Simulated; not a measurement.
# EuNi₂Ge₂: which moments are parallel?

EuNi₂Ge₂ in the tetragonal space group I4/mmm. Collinear spins, PBE+U. Red arrows stand for moments up, blue ones for moments down; the arrows' direction in space is only a way to draw them. Other atoms are drawn small. Thin lines mark a cell that repeats in the calculation.

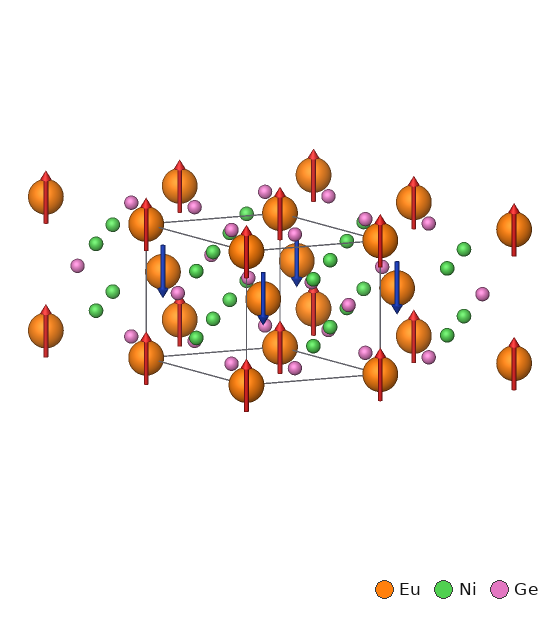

The Eu atoms carry 6.88 μB each, as the program attributes them to the atoms. Counted once each, as many moments point up as down, so the order is antiferromagnetic; the picture shows some atoms more than once. Seen from any one Eu atom, all four Eu at 4.11 Å are antiparallel; of the 12 Eu at 5.80 Å, 8 are parallel and 4 antiparallel. One run doesn't tell whether another order has a lower energy.

Measured cost: 84 s on 4 threads of Arm Neoverse V2, shared host (SCF, PBE+U, spin-polarised, EuNi2Ge2, 10 atoms, k-mesh 10×10×5, cutoff 420 eV).
